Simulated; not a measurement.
# CH6ClFGeSi: a short trajectory

Aim: follow CH6ClFGeSi for 20 steps with a Langevin thermostat (1500 K) and see how far bonds stretch and how energy moves between motion and potential.

The runs use an electronic-structure code, Gaussian basis; r2SCAN/6-31G* with D4 dispersion.

## 1. The relaxed structure

An earlier PBE0-D4 in a triple-zeta def2 set relaxation fixed the geometry.

SMILES `C[Si](F)(Cl)[GeH3]`, 11 atoms, charge 0, spin multiplicity 1.

Atoms are counted from 1 here; the program's logs count them from 0.

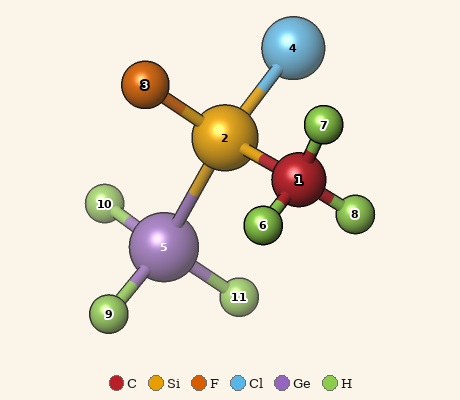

The geometry (carbon red, silicon amber, fluorine orange, chlorine blue, germanium purple, hydrogen green); atoms are numbered from 1 in the order of the file.

## 2. The run

in.yaml reads:

```yaml
crystal:
  periodic: [false, false, false]
  atoms:
    - {symbol: C, position_ang: [-0.800852, -1.260505, 0.968664]}
    - {symbol: Si, position_ang: [0.556586, -0.551568, -0.068398]}
    - {symbol: F, position_ang: [1.927612, -0.663342, 0.749201]}
    - {symbol: Cl, position_ang: [0.778743, -1.703356, -1.757241]}
    - {symbol: Ge, position_ang: [0.264674, 1.711144, -0.741208]}
    - {symbol: H, position_ang: [-0.909964, -0.690192, 1.894492]}
    - {symbol: H, position_ang: [-0.577696, -2.299752, 1.221889]}
    - {symbol: H, position_ang: [-1.749552, -1.231684, 0.428197]}
    - {symbol: H, position_ang: [0.149271, 2.627118, 0.488926]}
    - {symbol: H, position_ang: [1.452909, 2.168163, -1.598141]}
    - {symbol: H, position_ang: [-1.026431, 1.836876, -1.565683]}
basis:
  gaussian: {orbitals: "6-31G*"}
hamiltonian: {xc: {name: r2SCAN}, dispersion: d4}
md: {timestep: 1 fs, n_steps: 20, ensemble: nvt_langevin, temperature: 1500, initial_velocities: maxwell_boltzmann, friction: 0.01, seed: 219}
```

On the command line:

```
$ dft run in.yaml --threads 4 --pin off --events-out ev --progress --plain --max-ram 11315MiB
```

The program printed:

```text
Functional definition: r2SCAN
  name "r2SCAN"
  cite "Furness, Kaplan, Ning, Perdew & Sun, J. Phys. Chem. Lett. 11, 8208 (2020) doi:10.1021/acs.jpclett.0c02405"
  cite "Furness, Kaplan, Ning, Perdew & Sun, J. Phys. Chem. Lett. 11, 9248 (2020) doi:10.1021/acs.jpclett.0c03077"
  parent r2scan
  parameter k0 = 0.174
  parameter k1 = 0.065
  parameter a1 = 4.9479
  exchange = r2scan_x(k0 = k0, k1 = k1, a1 = a1)
  correlation = r2scan_c
1355 factors; their error is unknown
mean field evaluation 1: about -80756.1240 eV, gradient 5.1e1 eV
mean field evaluation 2: about -80751.6995 eV, gradient 6.8e1 eV
mean field evaluation 4: about -80761.3934 eV, gradient 3.2e0 eV
mean field evaluation 8: about -80761.4176 eV, gradient 7.0e-2 eV
mean field evaluation 16: about -80761.3466 eV, gradient 1.2e-4 eV
mean field -80761.34656071 eV, -2967.9247440991 hartree, gradient 1.4e-5 eV, S^2 0.000000; 0 other end points of the search recorded, 0 dependent functions left out
the calculation of the forces begins
reference -80761.34657330 eV, -2967.9247445621 hartree; 42, 42 occupied and 73, 73 virtual orbitals, 1355 factors
md step     0: t =     0.00 fs  T =  1363.6 K  F+E_penalty+E_count = -80761.41606262 eV  E_kin = 1.938900 eV  (27 SCF iters)
these checks for a lower state are left out or cut short: starts, cluster_reference, orbital_swaps, neighbouring_geometries, increment
1355 factors; their error is unknown
mean field -80761.25135422 eV, -2967.9212453251 hartree, gradient 1.7e-5 eV, S^2 0.000000; 0 other end points of the search recorded, 0 dependent functions left out
the calculation of the forces begins
reference -80761.25136681 eV, -2967.9212457880 hartree; 42, 42 occupied and 73, 73 virtual orbitals, 1355 factors
md step     1: t =     1.00 fs  T =  1280.3 K  F+E_penalty+E_count = -80761.32086310 eV  E_kin = 1.820382 eV  (30 SCF iters, 3 dispersion substeps)
these checks for a lower state are left out or cut short: starts, cluster_reference, orbital_swaps, neighbouring_geometries, increment
1355 factors; their error is unknown
mean field evaluation 32: about -80761.0389 eV, gradient 1.7e-5 eV
mean field -80761.03894230 eV, -2967.9134393313 hartree, gradient 1.7e-5 eV, S^2 0.000000; 0 other end points of the search recorded, 0 dependent functions left out
the calculation of the forces begins
reference -80761.03895489 eV, -2967.9134397938 hartree; 42, 42 occupied and 73, 73 virtual orbitals, 1355 factors
md step     2: t =     2.00 fs  T =  1161.5 K  F+E_penalty+E_count = -80761.10845320 eV  E_kin = 1.651490 eV  (29 SCF iters, 3 dispersion substeps)
these checks for a lower state are left out or cut short: starts, cluster_reference, orbital_swaps, neighbouring_geometries, increment
1355 factors; their error is unknown
mean field -80760.92692933 eV, -2967.9093229305 hartree, gradient 1.8e-5 eV, S^2 0.000000; 0 other end points of the search recorded, 0 dependent functions left out
the calculation of the forces begins
reference -80760.92694190 eV, -2967.9093233924 hartree; 42, 42 occupied and 73, 73 virtual orbitals, 1355 factors
md step     3: t =     3.00 fs  T =   999.9 K  F+E_penalty+E_count = -80760.99642627 eV  E_kin = 1.421752 eV  (30 SCF iters, 3 dispersion substeps)
these checks for a lower state are left out or cut short: starts, cluster_reference, orbital_swaps, neighbouring_geometries, increment
1355 factors; their error is unknown
mean field -80760.94920767 eV, -2967.9101416443 hartree, gradient 1.9e-5 eV, S^2 0.000000; 0 other end points of the search recorded, 0 dependent functions left out
the calculation of the forces begins
reference -80760.94922022 eV, -2967.9101421055 hartree; 42, 42 occupied and 73, 73 virtual orbitals, 1355 factors
md step     4: t =     4.00 fs  T =  1033.4 K  F+E_penalty+E_count = -80761.01865266 eV  E_kin = 1.469319 eV  (29 SCF iters, 3 dispersion substeps)
these checks for a lower state are left out or cut short: starts, cluster_reference, orbital_swaps, neighbouring_geometries, increment
1355 factors; their error is unknown
mean field -80760.92837555 eV, -2967.9093760782 hartree, gradient 1.8e-5 eV, S^2 0.000000; 0 other end points of the search recorded, 0 dependent functions left out
the calculation of the forces begins
reference -80760.92838809 eV, -2967.9093765388 hartree; 42, 42 occupied and 73, 73 virtual orbitals, 1355 factors
md step     5: t =     5.00 fs  T =  1050.1 K  F+E_penalty+E_count = -80760.99774085 eV  E_kin = 1.493155 eV  (30 SCF iters, 3 dispersion substeps)
these checks for a lower state are left out or cut short: starts, cluster_reference, orbital_swaps, neighbouring_geometries, increment
1355 factors; their error is unknown
mean field -80760.81109303 eV, -2967.9050660249 hartree, gradient 1.8e-5 eV, S^2 0.000000; 0 other end points of the search recorded, 0 dependent functions left out
the calculation of the forces begins
reference -80760.81110554 eV, -2967.9050664847 hartree; 42, 42 occupied and 73, 73 virtual orbitals, 1355 factors
md step     6: t =     6.00 fs  T =   931.1 K  F+E_penalty+E_count = -80760.88039570 eV  E_kin = 1.323828 eV  (30 SCF iters, 3 dispersion substeps)
these checks for a lower state are left out or cut short: starts, cluster_reference, orbital_swaps, neighbouring_geometries, increment
1355 factors; their error is unknown
mean field evaluation 64: about -80760.6438 eV, gradient 6.1e-5 eV
mean field -80760.64380031 eV, -2967.8989181309 hartree, gradient 1.9e-5 eV, S^2 0.000000; 0 other end points of the search recorded, 0 dependent functions left out
the calculation of the forces begins
reference -80760.64381281 eV, -2967.8989185901 hartree; 42, 42 occupied and 73, 73 virtual orbitals, 1355 factors
md step     7: t =     7.00 fs  T =   839.1 K  F+E_penalty+E_count = -80760.71307344 eV  E_kin = 1.193024 eV  (31 SCF iters, 3 dispersion substeps)
these checks for a lower state are left out or cut short: starts, cluster_reference, orbital_swaps, neighbouring_geometries, increment
1355 factors; their error is unknown
mean field -80760.49564874 eV, -2967.8934736612 hartree, gradient 1.9e-5 eV, S^2 0.000000; 0 other end points of the search recorded, 0 dependent functions left out
the calculation of the forces begins
reference -80760.49566122 eV, -2967.8934741197 hartree; 42, 42 occupied and 73, 73 virtual orbitals, 1355 factors
md step     8: t =     8.00 fs  T =   800.3 K  F+E_penalty+E_count = -80760.56489263 eV  E_kin = 1.137982 eV  (31 SCF iters, 3 dispersion substeps)
these checks for a lower state are left out or cut short: starts, cluster_reference, orbital_swaps, neighbouring_geometries, increment
1355 factors; their error is unknown
mean field -80760.44951272 eV, -2967.8917781936 hartree, gradient 2.0e-5 eV, S^2 0.000000; 0 other end points of the search recorded, 0 dependent functions left out
the calculation of the forces begins
reference -80760.44952516 eV, -2967.8917786508 hartree; 42, 42 occupied and 73, 73 virtual orbitals, 1355 factors
md step     9: t =     9.00 fs  T =   773.1 K  F+E_penalty+E_count = -80760.51868557 eV  E_kin = 1.099244 eV  (31 SCF iters, 3 dispersion substeps)
these checks for a lower state are left out or cut short: starts, cluster_reference, orbital_swaps, neighbouring_geometries, increment
1355 factors; their error is unknown
mean field -80760.53062927 eV, -2967.8947591720 hartree, gradient 2.0e-5 eV, S^2 0.000000; 0 other end points of the search recorded, 0 dependent functions left out
the calculation of the forces begins
reference -80760.53064168 eV, -2967.8947596280 hartree; 42, 42 occupied and 73, 73 virtual orbitals, 1355 factors
md step    10: t =    10.00 fs  T =   791.0 K  F+E_penalty+E_count = -80760.59970996 eV  E_kin = 1.124732 eV  (31 SCF iters, 3 dispersion substeps)
these checks for a lower state are left out or cut short: starts, cluster_reference, orbital_swaps, neighbouring_geometries, increment
1355 factors; their error is unknown
mean field -80760.61501338 eV, -2967.8978602308 hartree, gradient 1.9e-5 eV, S^2 0.000000; 0 other end points of the search recorded, 0 dependent functions left out
the calculation of the forces begins
reference -80760.61502577 eV, -2967.8978606859 hartree; 42, 42 occupied and 73, 73 virtual orbitals, 1355 factors
md step    11: t =    11.00 fs  T =   946.5 K  F+E_penalty+E_count = -80760.68401378 eV  E_kin = 1.345805 eV  (29 SCF iters, 3 dispersion substeps)
these checks for a lower state are left out or cut short: starts, cluster_reference, orbital_swaps, neighbouring_geometries, increment
1355 factors; their error is unknown
mean field evaluation 96: about -80760.5527 eV, gradient 3.3e0 eV
mean field -80760.53224325 eV, -2967.8948184847 hartree, gradient 1.7e-5 eV, S^2 0.000000; 0 other end points of the search recorded, 0 dependent functions left out
the calculation of the forces begins
reference -80760.53225563 eV, -2967.8948189396 hartree; 42, 42 occupied and 73, 73 virtual orbitals, 1355 factors
md step    12: t =    12.00 fs  T =   897.6 K  F+E_penalty+E_count = -80760.60118311 eV  E_kin = 1.276226 eV  (30 SCF iters, 3 dispersion substeps)
these checks for a lower state are left out or cut short: starts, cluster_reference, orbital_swaps, neighbouring_geometries, increment
1355 factors; their error is unknown
mean field -80760.38022108 eV, -2967.8892317730 hartree, gradient 1.8e-5 eV, S^2 0.000000; 0 other end points of the search recorded, 0 dependent functions left out
the calculation of the forces begins
reference -80760.38023349 eV, -2967.8892322288 hartree; 42, 42 occupied and 73, 73 virtual orbitals, 1355 factors
md step    13: t =    13.00 fs  T =   776.4 K  F+E_penalty+E_count = -80760.44912450 eV  E_kin = 1.103988 eV  (29 SCF iters, 3 dispersion substeps)
these checks for a lower state are left out or cut short: starts, cluster_reference, orbital_swaps, neighbouring_geometries, increment
1355 factors; their error is unknown
mean field -80760.41776812 eV, -2967.8906116011 hartree, gradient 1.9e-5 eV, S^2 0.000000; 0 other end points of the search recorded, 0 dependent functions left out
the calculation of the forces begins
reference -80760.41778056 eV, -2967.8906120583 hartree; 42, 42 occupied and 73, 73 virtual orbitals, 1355 factors
md step    14: t =    14.00 fs  T =   777.0 K  F+E_penalty+E_count = -80760.48664634 eV  E_kin = 1.104814 eV  (31 SCF iters, 3 dispersion substeps)
these checks for a lower state are left out or cut short: starts, cluster_reference, orbital_swaps, neighbouring_geometries, increment
1355 factors; their error is unknown
mean field -80760.59246145 eV, -2967.8970314625 hartree, gradient 2.1e-5 eV, S^2 0.000000; 0 other end points of the search recorded, 0 dependent functions left out
the calculation of the forces begins
reference -80760.59247393 eV, -2967.8970319211 hartree; 42, 42 occupied and 73, 73 virtual orbitals, 1355 factors
md step    15: t =    15.00 fs  T =  1002.3 K  F+E_penalty+E_count = -80760.66130070 eV  E_kin = 1.425088 eV  (31 SCF iters, 3 dispersion substeps)
these checks for a lower state are left out or cut short: starts, cluster_reference, orbital_swaps, neighbouring_geometries, increment
1355 factors; their error is unknown
mean field evaluation 128: about -80760.6645 eV, gradient 8.6e-4 eV
mean field -80760.66445994 eV, -2967.8996773583 hartree, gradient 2.1e-5 eV, S^2 0.000000; 0 other end points of the search recorded, 0 dependent functions left out
the calculation of the forces begins
reference -80760.66447246 eV, -2967.8996778184 hartree; 42, 42 occupied and 73, 73 virtual orbitals, 1355 factors
md step    16: t =    16.00 fs  T =  1003.1 K  F+E_penalty+E_count = -80760.73326819 eV  E_kin = 1.426225 eV  (30 SCF iters, 3 dispersion substeps)
these checks for a lower state are left out or cut short: starts, cluster_reference, orbital_swaps, neighbouring_geometries, increment
1355 factors; their error is unknown
mean field -80760.61941492 eV, -2967.8980219842 hartree, gradient 2.0e-5 eV, S^2 0.000000; 0 other end points of the search recorded, 0 dependent functions left out
the calculation of the forces begins
reference -80760.61942746 eV, -2967.8980224453 hartree; 42, 42 occupied and 73, 73 virtual orbitals, 1355 factors
md step    17: t =    17.00 fs  T =   882.1 K  F+E_penalty+E_count = -80760.68822773 eV  E_kin = 1.254229 eV  (29 SCF iters, 3 dispersion substeps)
these checks for a lower state are left out or cut short: starts, cluster_reference, orbital_swaps, neighbouring_geometries, increment
1355 factors; their error is unknown
mean field -80760.54883122 eV, -2967.8954280814 hartree, gradient 2.1e-5 eV, S^2 0.000000; 0 other end points of the search recorded, 0 dependent functions left out
the calculation of the forces begins
reference -80760.54884378 eV, -2967.8954285428 hartree; 42, 42 occupied and 73, 73 virtual orbitals, 1355 factors
1355 factors; their error is unknown
mean field evaluation 160: about -80760.5488 eV, gradient 1.5e-3 eV
mean field -80760.54883122 eV, -2967.8954280814 hartree, gradient 2.1e-5 eV, S^2 0.000000; 1 other end points of the search recorded, 0 dependent functions left out
the calculation of the forces begins
reference -80760.54884378 eV, -2967.8954285428 hartree; 42, 42 occupied and 73, 73 virtual orbitals, 1355 factors
md step    18: t =    18.00 fs  T =   855.6 K  F+E_penalty+E_count = -80760.61767568 eV  E_kin = 1.216514 eV  (29 SCF iters, 3 dispersion substeps)
these checks for a lower state are left out or cut short: starts, cluster_reference, orbital_swaps, neighbouring_geometries, increment
1355 factors; their error is unknown
mean field -80760.51513792 eV, -2967.8941898752 hartree, gradient 2.2e-5 eV, S^2 0.000000; 0 other end points of the search recorded, 0 dependent functions left out
the calculation of the forces begins
reference -80760.51515047 eV, -2967.8941903365 hartree; 42, 42 occupied and 73, 73 virtual orbitals, 1355 factors
md step    19: t =    19.00 fs  T =   874.3 K  F+E_penalty+E_count = -80760.58401284 eV  E_kin = 1.243188 eV  (30 SCF iters, 3 dispersion substeps)
these checks for a lower state are left out or cut short: starts, cluster_reference, orbital_swaps, neighbouring_geometries, increment
1355 factors; their error is unknown
mean field -80760.57691297 eV, -2967.8964600665 hartree, gradient 2.2e-5 eV, S^2 0.000000; 0 other end points of the search recorded, 0 dependent functions left out
the calculation of the forces begins
reference -80760.57692551 eV, -2967.8964605273 hartree; 42, 42 occupied and 73, 73 virtual orbitals, 1355 factors
1355 factors; their error is unknown
mean field evaluation 192: about -80760.5769 eV, gradient 1.1e-3 eV
mean field -80760.57691297 eV, -2967.8964600665 hartree, gradient 2.3e-5 eV, S^2 0.000000; 1 other end points of the search recorded, 0 dependent functions left out
the calculation of the forces begins
reference -80760.57692551 eV, -2967.8964605273 hartree; 42, 42 occupied and 73, 73 virtual orbitals, 1355 factors
md step    20: t =    20.00 fs  T =   899.0 K  F+E_penalty+E_count = -80760.64577989 eV  E_kin = 1.278181 eV  (30 SCF iters, 3 dispersion substeps)
Total energy: -80760.64579243 eV, -2967.8989913399 hartree
Atom 0 at    -0.726924    -1.402240     1.134541 Å, force     2.870413    -2.413073    -0.562012 eV/Å
Atom 1 at     0.605802    -0.534591     0.036302 Å, force     0.637961    -1.115195    -0.185071 eV/Å
Atom 2 at     2.177033    -0.764150     0.566786 Å, force    -1.737669     0.497360    -0.275119 eV/Å
Atom 3 at     0.637661    -1.732410    -1.795034 Å, force    -0.107416     0.771780     1.042788 eV/Å
Atom 4 at     0.231821     1.757004    -0.719725 Å, force    -0.359927    -1.267323     0.527119 eV/Å
Atom 5 at    -1.388997    -0.790523     1.658267 Å, force    -0.769570     1.357073     1.494084 eV/Å
Atom 6 at    -0.269310    -2.300580     1.789136 Å, force    -1.138052     2.070676    -1.420808 eV/Å
Atom 7 at    -1.344686    -1.810294     0.341511 Å, force    -0.240006    -0.689051    -0.216310 eV/Å
Atom 8 at     0.391509     2.698149     0.434727 Å, force     0.296441     0.503379     0.513684 eV/Å
Atom 9 at     1.383986     1.758514    -1.675950 Å, force     0.341239     0.502761    -0.670241 eV/Å
Atom 10 at    -1.188629     2.031287    -1.249787 Å, force     0.206585    -0.218387    -0.248114 eV/Å
Dipole moment:    -0.445378     0.396571     0.354086 e Å
```

Run time: 56 s. Hardware: 4 threads of Intel Xeon Platinum 8259CL at 2.50GHz, shared host.

## 3. The trajectory

Step by step, with energies from the first frame:

| time (fs) | T (K) | potential (meV) | C1–H7 (Å) |
| --- | --- | --- | --- |
| 0.0 | 1364 | 0.0 | 1.093 |
| 1.0 | 1280 | 95.2 | 1.037 |
| 2.0 | 1161 | 307.6 | 1.002 |
| 3.0 | 1000 | 419.6 | 1.004 |
| 4.0 | 1033 | 397.4 | 1.047 |
| 5.0 | 1050 | 418.3 | 1.112 |
| 6.0 | 931 | 535.7 | 1.169 |
| 7.0 | 839 | 703.0 | 1.209 |
| 8.0 | 800 | 851.2 | 1.226 |
| 9.0 | 773 | 897.4 | 1.212 |
| 10.0 | 791 | 816.4 | 1.169 |
| 11.0 | 947 | 732.0 | 1.102 |
| 12.0 | 898 | 814.9 | 1.032 |
| 13.0 | 776 | 966.9 | 0.994 |
| 14.0 | 777 | 929.4 | 1.003 |
| 15.0 | 1002 | 754.8 | 1.055 |
| 16.0 | 1003 | 682.8 | 1.125 |
| 17.0 | 882 | 727.8 | 1.179 |
| 18.0 | 856 | 798.4 | 1.208 |
| 19.0 | 874 | 832.0 | 1.216 |
| 20.0 | 899 | 770.3 | 1.202 |

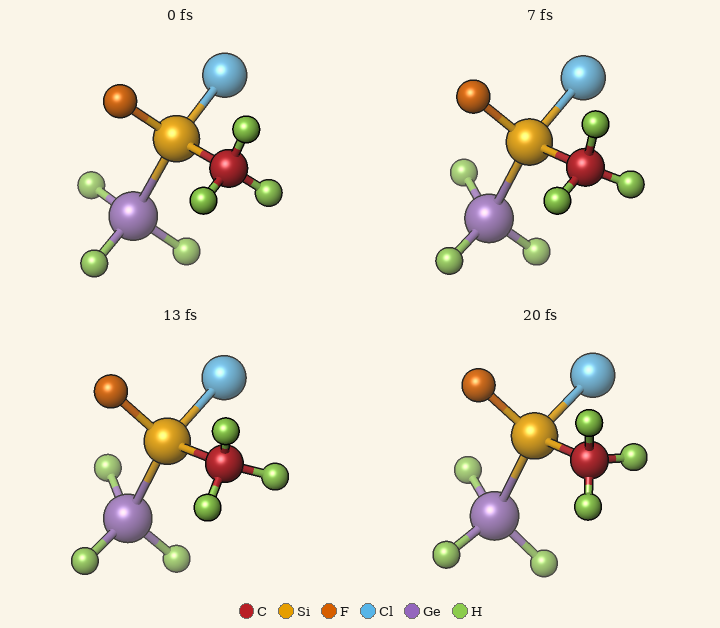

Four frames; sticks are those of the first frame.

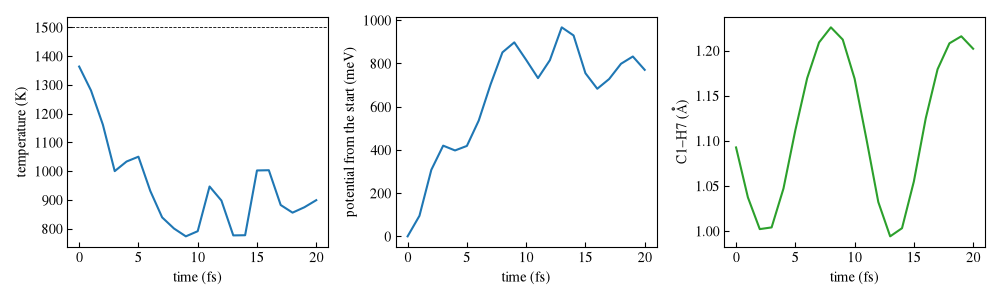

Temperature (the set value dashed), potential energy and the bond that swings most.

Positions (Å) and forces (eV/Å) at 20.0 fs:

```xyz
11

C    -0.727   -1.402    1.135    2.870   -2.413   -0.562
Si    0.606   -0.535    0.036    0.638   -1.115   -0.185
F     2.177   -0.764    0.567   -1.738    0.497   -0.275
Cl    0.638   -1.732   -1.795   -0.107    0.772    1.043
Ge    0.232    1.757   -0.720   -0.360   -1.267    0.527
H    -1.389   -0.791    1.658   -0.770    1.357    1.494
H    -0.269   -2.301    1.789   -1.138    2.071   -1.421
H    -1.345   -1.810    0.342   -0.240   -0.689   -0.216
H     0.392    2.698    0.435    0.296    0.503    0.514
H     1.384    1.759   -1.676    0.341    0.503   -0.670
H    -1.189    2.031   -1.250    0.207   -0.218   -0.248
```

## 4. Outcome

| quantity | value |
| --- | --- |
| length | 20 steps of 1.0 fs |
| temperature, first and last frame | 1364, 899 K |
| temperature, second half | mean 882 K, from 776 to 1003 K |
| swing of the potential | 967 meV |
| range of C1–H7 | 0.994 to 1.226 Å |

**Reading.** From 1364 K at the start the temperature swings between 773 and 1364 K: with 11 atoms it has no steady value yet; energy flows between kinetic and potential parts, and any thermostat adds or takes heat. C1–H7 swings most, by 0.23 Å; no bond breaks. A run of 20 fs gives no averages.
